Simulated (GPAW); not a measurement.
# The Pd L₃ absorption edge of LiPd: what the core hole does

LiPd, hexagonal, space group P6̄m2 (No. 187), with a = 2.767 Å and c = 4.131 Å. Nearest to the absorbing atom are six Li at 2.61 Å and six Pd at 2.77 Å. The Pd L₃ edge was computed with LDA in GPAW, from dipole transitions into the empty bands. Each line is drawn as a Gaussian of 2.25 eV full width that widens to 3.5 eV at 25 eV.

Both curves are for the same site and scaled to the same mean over the first 20 eV, so a change of the whole doesn't show. Each counts energy from its own Fermi level.

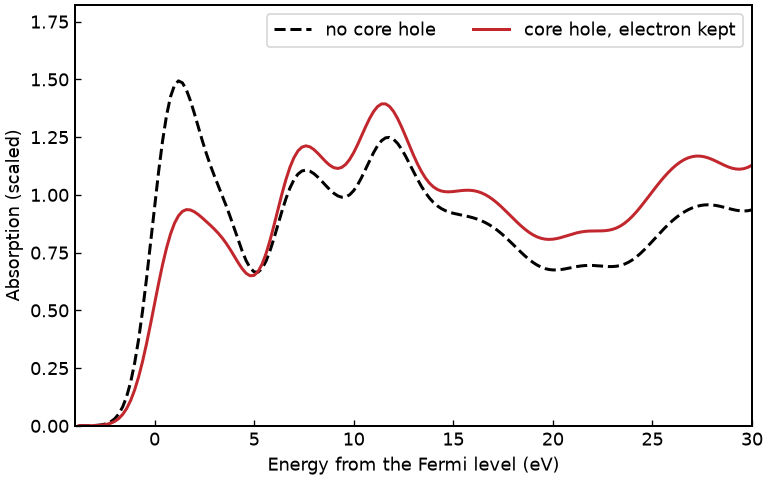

With the hole, the first 6 eV of the scaled curve hold 25 % less weight than without it. Point by point the curves differ by up to 40 % of the greatest height. In a metal the hole can pull levels below the Fermi level, where they fill and no longer absorb. The L₂ edge, which follows at higher energy, isn't included. The cell is small for a core hole: its images are 6.9 Å away.

Run times and hardware (GPAW, LDA, LiPd, cutoff 500 eV), all on 4 MPI ranks of Arm Neoverse V2, shared host:

| run | atoms | k-mesh | spectrum's k-mesh | empty bands | core hole | wall time |
| --- | --- | --- | --- | --- | --- | --- |
| SCF | 2 | 10×10×6 | – | – | – | 6.4 s |
| core-level spectrum | 2 | 14×14×8 | 11×11×6 | 25 | – | 21 s |
| core-level spectrum | 24 | 4×4×4 | 4×4×4 | 258 | XCH | 23 min |
